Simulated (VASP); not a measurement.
# Electronic density of states of GaN

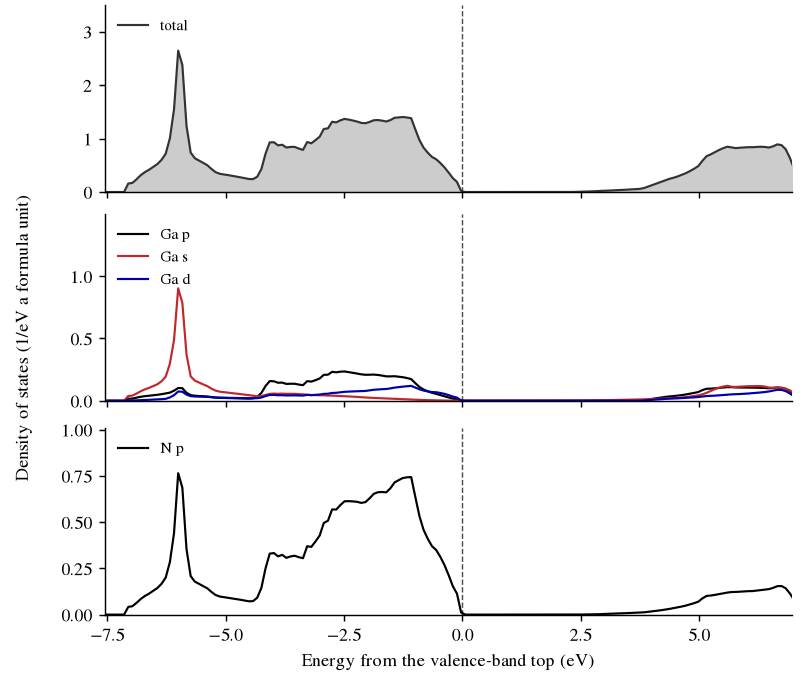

GaN in the cubic space group F4̄3m, a = 4.496 Å. Computed with r²SCAN+rVV10 in VASP (11 × 11 × 11 k-points). The cell was relaxed with r²SCAN+rVV10. Zero is the top of the valence band.

Between 0 and 2.13 eV the mesh has no states: that is the gap. From about −7.1 eV up to zero the filled states follow one another without a break and hold 6 electrons a formula unit; taken together they are mainly N p (about 40 %). The run's other 12 electrons a formula unit lie deeper. r²SCAN as a rule gives too small a gap, so the measured one is probably larger. Just above the gap the states are so sparse that the curve seems empty up to about 2.9 eV. Shares are parts of the total, and like the curves by orbital they count only what lies inside spheres round the atoms. GaN usually takes another structure.

Cost of the run (VASP, SCF and DOS, r2SCAN+rVV10, GaN, 2 atoms, k-mesh 11×11×11, cutoff 520 eV): 34 s of wall time on 2 MPI ranks of Intel Xeon 6975P-C (Granite Rapids), shared host.
